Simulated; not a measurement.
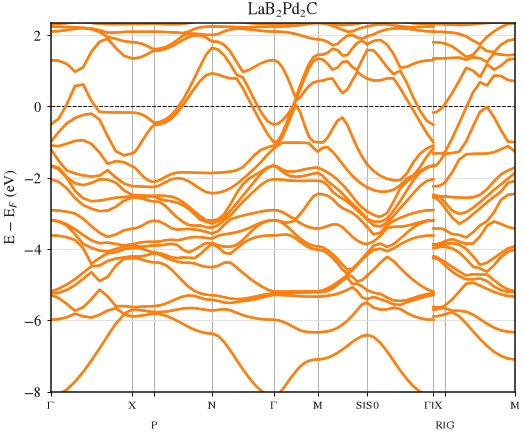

What does this figure show?

Band structure of LaB₂Pd₂C, space group I4/mmm, 6 atoms in the cell, LaB2Pd2C type. Computed with an electronic-structure code: DFT PBE, spin-orbit coupling, plane waves, PAW, 10×10×10 k mesh, 420 eV cutoff, Gaussian smearing of 0.05 eV. Energies are counted from the Fermi level.

A metal: bands cross the Fermi level along this path. Bands cross the Fermi level on Γ–X, P–N, N–Γ, Γ–M, S0–Γ, X–R and G–M, and not on X–P and M–S. At Γ the nearest levels lie 0.52 eV below and 1.30 eV above the Fermi level.

Timing: the PBE single point with spin-orbit coupling behind this (6 atoms in its input) took 86 s on 8 threads of AMD EPYC 7R43 (Zen 3), with a peak memory of 2 GiB. The host was shared, and the program was a development build.
